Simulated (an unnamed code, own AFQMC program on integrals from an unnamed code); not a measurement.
# Al₂H₃ (doublet): quantum Monte Carlo beside coupled cluster at scale of all distances = 1.000, cc-pVDZ

Aim: compute Al₂H₃ (doublet) with auxiliary-field quantum Monte Carlo on the same integrals as coupled cluster, and set the energies side by side.

The runs use the unnamed code, Gaussian basis, and an in-house AFQMC program on its integrals; all values are calculated; cc-pVDZ, frozen cores.

To be run: PBE (unrestricted); r2SCAN (unrestricted); PBE0 (unrestricted); B3LYP (unrestricted); wB97M-V (unrestricted); B2PLYP (unrestricted); CCSD(T) on UHF; CCSDT(Q) on UHF; Phaseless AFQMC, CISD trial on UHF; Phaseless AFQMC, single-determinant trial on UHF; Free-projection AFQMC, CISD trial on UHF.

2 further runs of the same task are left out: 2 that didn't finish.

## 1. The geometry

The geometry derives from a PBE0/def2-TZVP stationary point (not a proven minimum). All distances are scaled together.

5 atoms, charge 0, spin multiplicity 2.

Atoms are counted from 1 here; the program's logs count them from 0.

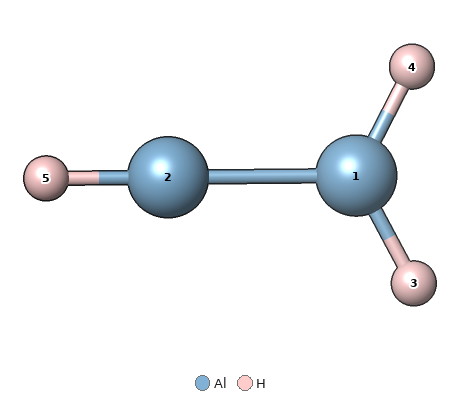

The structure; aluminium light blue, hydrogen pink; atoms are numbered from 1 in the order of the file.

## 2. PBE (unrestricted)

Input file in.yaml:

```yaml
crystal:
  periodic: [false, false, false]
  atoms:
    - {symbol: Al, position_ang: [0.000000, 0.000000, 1.208018]}
    - {symbol: Al, position_ang: [0.000000, 0.000000, -1.247506]}
    - {symbol: H, position_ang: [0.000000, 1.404177, 1.946978]}
    - {symbol: H, position_ang: [0.000000, -1.404176, 1.946978]}
    - {symbol: H, position_ang: [0.000000, 0.000000, -2.836903]}
basis:
  gaussian: {orbitals: cc-pVDZ}
magnetization: {spin_polarized: true, initial_magnetization: 1}
hamiltonian: {xc: {name: PBE}}
output: {orbitals: {seedname: orbitals}}
```

Started as:

```sh
> dft run in.yaml --threads 1 --pin off --events-out ev --progress --plain --max-ram 1382MiB
```

The log of the run:

```text
Functional definition: PBE
  name "PBE"
  cite "Perdew, Burke & Ernzerhof, Phys. Rev. Lett. 77, 3865 (1996) doi:10.1103/PhysRevLett.77.3865"
  parent pbe
  parameter kappa = 0.804
  parameter beta = 0.06672455060314922
  exchange = pbe_x(kappa = kappa, mu = beta*pi^2/3)
  correlation = pbe_c(beta = beta)
680 factors; their error is unknown
mean field evaluation 1: about -13231.3249 eV, gradient 1.2e1 eV
mean field evaluation 2: about -13230.0899 eV, gradient 1.4e1 eV
mean field evaluation 4: about -13232.8317 eV, gradient 1.4e0 eV
mean field evaluation 8: about -13232.8209 eV, gradient 9.8e-3 eV
mean field evaluation 16: about -13231.8651 eV, gradient 3.3e0 eV
mean field -13232.82093287 eV, -486.2971997548 hartree, gradient 2.6e-5 eV, S^2 0.754163; 3 other end points of the search recorded, 0 dependent functions left out
reference -13232.82097517 eV, -486.2972013094 hartree; 15, 14 occupied and 36, 37 virtual orbitals, 680 factors
Total energy: -13232.82097517 eV, -486.2972013094 hartree
```

It took 2.2 s on 1 thread of Intel Xeon 6975P-C (Granite Rapids), shared host.

From the report: ⟨S²⟩ of the determinant 0.754 (pure doublet: 0.75).

## 3. r2SCAN (unrestricted)

Edit in.yaml of step 2 so:

```diff
@@ -11,3 +11,2 @@
 magnetization: {spin_polarized: true, initial_magnetization: 1}
-hamiltonian: {xc: {name: PBE}}
-output: {orbitals: {seedname: orbitals}}
+hamiltonian: {xc: {name: r2SCAN}}
```

Launched as before.

The log of the run, shortened:

```text
Functional definition: r2SCAN
  name "r2SCAN"
  cite "Furness, Kaplan, Ning, Perdew & Sun, J. Phys. Chem. Lett. 11, 8208 (2020) doi:10.1021/acs.jpclett.0c02405"
  cite "Furness, Kaplan, Ning, Perdew & Sun, J. Phys. Chem. Lett. 11, 9248 (2020) doi:10.1021/acs.jpclett.0c03077"
  parent r2scan
[...]
680 factors; their error is unknown
[...]
mean field -13238.94204821 eV, -486.5221465944 hartree, gradient 7.2e-5 eV, S^2 0.758612; 3 other end points of the search recorded, 0 dependent functions left out
reference -13238.94206538 eV, -486.5221472255 hartree; 15, 14 occupied and 36, 37 virtual orbitals, 680 factors
Total energy: -13238.94206538 eV, -486.5221472255 hartree
```

Run time: 3.9 s. Hardware: 1 thread of Intel Xeon 6975P-C (Granite Rapids), shared host.

From the report: ⟨S²⟩ of the determinant 0.759 (pure doublet: 0.75).

## 4. PBE0 (unrestricted)

Edit in.yaml of step 3 so:

```diff
@@ -11,2 +11,3 @@
 magnetization: {spin_polarized: true, initial_magnetization: 1}
-hamiltonian: {xc: {name: r2SCAN}}
+hamiltonian: {xc: {name: PBE0}}
+output: {orbitals: {seedname: orbitals}}
```

The command is unchanged.

The log of the run:

```text
Functional definition: PBE0
  name "PBE0"
  cite "Adamo & Barone, J. Chem. Phys. 110, 6158 (1999) doi:10.1063/1.478522"
  cite "Perdew, Burke & Ernzerhof, Phys. Rev. Lett. 77, 3865 (1996) doi:10.1103/PhysRevLett.77.3865"
  parent pbe
  parameter a = 0.25
  parameter kappa = 0.804
  parameter beta = 0.06672455060314922
  exchange = (1 - a)*pbe_x(kappa = kappa, mu = beta*pi^2/3) + a*exact_x
  correlation = pbe_c(beta = beta)
490 factors; integrals over basis functions are off by at most 1.0e-3 eV
mean field evaluation 1: about -13233.4678 eV, gradient 7.9e0 eV
mean field evaluation 2: about -13233.8675 eV, gradient 5.1e0 eV
mean field evaluation 4: about -13234.1910 eV, gradient 9.6e-1 eV
mean field evaluation 8: about -13234.2435 eV, gradient 8.9e-2 eV
mean field evaluation 16: about -13234.2437 eV, gradient 2.1e-5 eV
mean field -13234.24371331 eV, -486.3494859716 hartree, gradient 2.2e-5 eV, S^2 0.754987; 1 other end points of the search recorded, 0 dependent functions left out
reference -13234.24374506 eV, -486.3494871383 hartree; 15, 14 occupied and 36, 37 virtual orbitals, 490 factors
Total energy: -13234.24374506 eV, -486.3494871383 hartree
```

Run time: 1.2 s. Hardware: 1 thread of Intel Xeon 6975P-C (Granite Rapids), shared host.

From the report: ⟨S²⟩ of the determinant 0.755 (pure doublet: 0.75).

## 5. B3LYP (unrestricted)

Edit in.yaml of step 4 so:

```diff
@@ -11,3 +11,2 @@
 magnetization: {spin_polarized: true, initial_magnetization: 1}
-hamiltonian: {xc: {name: PBE0}}
-output: {orbitals: {seedname: orbitals}}
+hamiltonian: {xc: {name: B3LYP}}
```

Launched as before.

The log of the run, shortened:

```text
Functional definition: B3LYP
  name "B3LYP"
  cite "Stephens, Devlin, Chabalowski & Frisch, J. Phys. Chem. 98, 11623 (1994) doi:10.1021/j100096a001"
  cite "Becke, Phys. Rev. A 38, 3098 (1988) doi:10.1103/PhysRevA.38.3098"
  cite "Lee, Yang & Parr, Phys. Rev. B 37, 785 (1988) doi:10.1103/PhysRevB.37.785"
  cite "Vosko, Wilk & Nusair, Can. J. Phys. 58, 1200 (1980) doi:10.1139/p80-159"
[...]
490 factors; integrals over basis functions are off by at most 1.0e-3 eV
[...]
mean field -13241.78177699 eV, -486.6265047024 hartree, gradient 2.4e-5 eV, S^2 0.752950; 1 other end points of the search recorded, 0 dependent functions left out
reference -13241.78201681 eV, -486.6265135156 hartree; 15, 14 occupied and 36, 37 virtual orbitals, 490 factors
Total energy: -13241.78201681 eV, -486.6265135156 hartree
```

It took 1.4 s on 1 thread of Intel Xeon 6975P-C (Granite Rapids), shared host.

From the report: ⟨S²⟩ of the determinant 0.753 (pure doublet: 0.75).

## 6. wB97M-V (unrestricted)

Edit in.yaml of step 5 so:

```diff
@@ -11,2 +11,3 @@
 magnetization: {spin_polarized: true, initial_magnetization: 1}
-hamiltonian: {xc: {name: B3LYP}}
+hamiltonian: {xc: {name: wB97M-V}}
+output: {orbitals: {seedname: orbitals}}
```

Launched as before.

The log of the run, shortened:

```text
Functional definition: wB97M-V
  name "wB97M-V"
  cite "Mardirossian & Head-Gordon, J. Chem. Phys. 144, 214110 (2016) doi:10.1063/1.4952647"
  cite "Becke, J. Chem. Phys. 107, 8554 (1997) doi:10.1063/1.475007"
  cite "Vydrov & Van Voorhis, J. Chem. Phys. 133, 244103 (2010) doi:10.1063/1.3521275"
  # Of w^i u^j: cxij and so on, Table III.
[...]
  gx(w, u) = 1 - cx + cx01*u + cx10*w
  gss(w, u) = css00 + css04*u^4 + css10*w + css20*w^2 + css43*w^4*u^3
  gos(w, u) = cos00 + cos10*w + (cos20 + cos21*u)*w^2 + (cos60 + cos61*u)*w^6
[...]
      + integral(e_c_pw_mod_opposite_spin*gos(b97_w_opposite, b97_u_opposite)) + vv10(b, c)
490 factors; integrals over basis functions are off by at most 1.0e-3 eV
191 factors; integrals over basis functions are off by at most 2.3e-5 eV
[...]
mean field -13239.14217264 eV, -486.5295010318 hartree, gradient 2.5e-5 eV, S^2 0.751242; 1 other end points of the search recorded, 0 dependent functions left out
reference -13239.14222074 eV, -486.5295027992 hartree; 15, 14 occupied and 36, 37 virtual orbitals, 490 factors
Total energy: -13239.14222074 eV, -486.5295027992 hartree
```

Run time: 4.7 s. Hardware: 1 thread of Intel Xeon 6975P-C (Granite Rapids), shared host.

From the report: ⟨S²⟩ of the determinant 0.751 (pure doublet: 0.75).

## 7. B2PLYP (unrestricted)

Edit in.yaml of step 6 so:

```diff
@@ -11,3 +11,3 @@
 magnetization: {spin_polarized: true, initial_magnetization: 1}
-hamiltonian: {xc: {name: wB97M-V}}
-output: {orbitals: {seedname: orbitals}}
+hamiltonian: {xc: {name: B2PLYP}}
+correlation: {electrons: outside_noble_gas}
```

Launched as before.

The log of the run, shortened:

```text
Functional definition: B2PLYP
  name "B2PLYP"
  cite "Grimme, J. Chem. Phys. 124, 034108 (2006) doi:10.1063/1.2148954"
  cite "Becke, Phys. Rev. A 38, 3098 (1988) doi:10.1103/PhysRevA.38.3098"
  cite "Lee, Yang & Parr, Phys. Rev. B 37, 785 (1988) doi:10.1103/PhysRevB.37.785"
[...]
490 factors; integrals over basis functions are off by at most 1.0e-3 eV
[...]
mean field -13232.64349984 eV, -486.2906792113 hartree, gradient 6.2e-6 eV, S^2 0.755324; 2 other end points of the search recorded, 0 dependent functions left out
10 core orbitals not correlated: weight in the atoms' cores, before any rotation towards them, 1.000 or more for the frozen orbitals, at most 0.000 for the correlated occupied ones
reference -13232.64365093 eV, -486.2906847638 hartree; 5, 4 occupied and 36, 37 virtual orbitals, 490 factors
second order -4.10388608 eV of doubles, -0.00000000 eV of singles
Total energy: -13233.75170017 eV, -486.3314048223 hartree
```

Wall time 1.8 s (1 thread of Intel Xeon 6975P-C (Granite Rapids), shared host).

From the report: ⟨S²⟩ of the determinant 0.755 (pure doublet: 0.75).

## 8. CCSD(T) on UHF

Edit in.yaml of step 7 so:

```diff
@@ -11,3 +11,2 @@
 magnetization: {spin_polarized: true, initial_magnetization: 1}
-hamiltonian: {xc: {name: B2PLYP}}
-correlation: {electrons: outside_noble_gas}
+correlation: {method: ccsd_t, electrons: outside_noble_gas, hamiltonian_folder: ham}
```

Same command.

The log of the run, shortened:

```text
Functional definition: HF
  name "HF"
  cite "Fock, Z. Phys. 61, 126 (1930) doi:10.1007/BF01340294"
  parent pbe
[...]
490 factors; integrals over basis functions are off by at most 1.0e-3 eV
[...]
mean field -13211.61728175 eV, -485.5179799484 hartree, gradient 2.5e-6 eV, S^2 0.764031; 8 other end points of the search recorded, 0 dependent functions left out
determinant -13211.61728175 eV, -485.5179799484 hartree, with singles and doubles -13215.79925818 eV, -485.6716647478 hartree
determinant -13210.94840687 eV, -485.4933992502 hartree, with singles and doubles -13215.08052785 eV, -485.6452518951 hartree
determinant -13208.62886804 eV, -485.4081577703 hartree, with singles and doubles -13213.04768734 eV, -485.5705463844 hartree
determinant -13208.51124454 eV, -485.4038351863 hartree, with singles and doubles -13213.02791013 eV, -485.5698195854 hartree
10 core orbitals not correlated: weight in the atoms' cores, before any rotation towards them, 1.000 or more for the frozen orbitals, at most 0.000 for the correlated occupied ones
reference -13211.61728175 eV, -485.5179799484 hartree; 5, 4 occupied and 36, 37 virtual orbitals, 490 factors
second order -3.17583149 eV of doubles, -0.00000000 eV of singles
cycle   1  -4.18189314 eV  change    8.3e-5 eV  update   9.1e-4
[...]
cycle   7  -4.18194496 eV  change   -6.0e-6 eV  update   2.6e-6
perturbative correction -0.10216334 eV, -0.0037544335 hartree
Total energy: -13215.90139005 eV, -485.6754180246 hartree
```

It took 3.1 s on 1 thread of Intel Xeon 6975P-C (Granite Rapids), shared host.

From the report: ⟨S²⟩ of the determinant 0.764 (pure doublet: 0.75); correlation -4.2841 eV; T1 0.019; largest double amplitude 0.06.

This run also writes the integrals to the folder ham.

(Part 1 of 2 ends here.)
